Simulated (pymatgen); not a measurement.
# Sr₂SiS₄: X-ray and neutron lines compared

Sr₂SiS₄ in the monoclinic space group P2₁/m, a = 6.609 Å, b = 6.660 Å, c = 8.262 Å and β = 108.2° (computed by DFT). The two patterns below are simulations from the same structure, for Cu Kα₁ radiation (1.5406 Å) and neutrons of 1.909 Å (without magnetic scattering). The axis Q = 4π sin θ/λ doesn’t depend on the wavelength, so lines of the same planes stand at the same place.

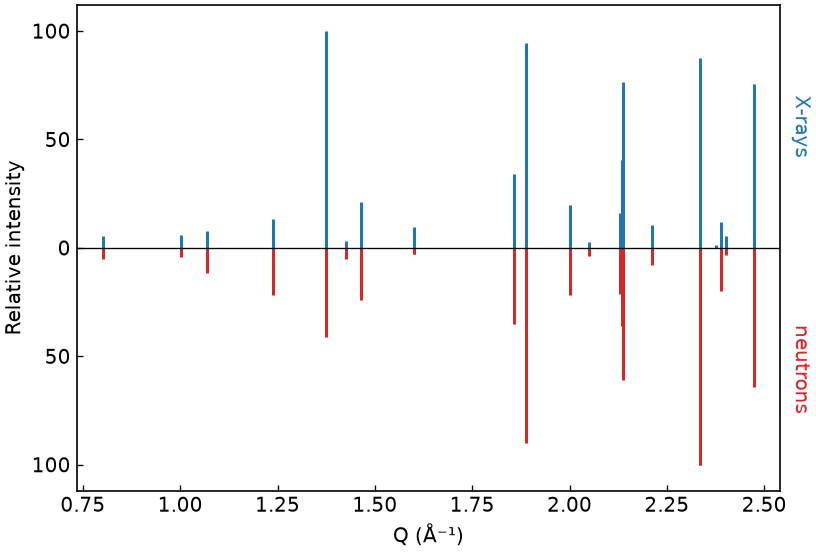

In the range that both cover, (110) (d = 4.568 Å) is the strongest line with X-rays and (212̄) (d = 2.690 Å) with neutrons. (110) goes from 100 % with X-rays to 41 % with neutrons. X-rays scatter from electrons, so Sr with 38 of them outweighs Si with 14, and the atoms' scattering falls off towards high Q. Neutrons scatter from nuclei, without such a fall-off, and with scattering lengths that have nothing to do with the number of electrons: 7.0 fm for Sr, 2.8 fm for S and 4.1 fm for Si. Both patterns are scaled to their strongest line in the range shown; lines under about 2 % are missing.

Run times and hardware (pymatgen, Sr2SiS4), all on 1 thread of AMD EPYC 7R43 (Zen 3), shared host:

| run | wall time |
| --- | --- |
| X-ray powder pattern | 2.3 s |
| neutron powder pattern | 1.9 s |
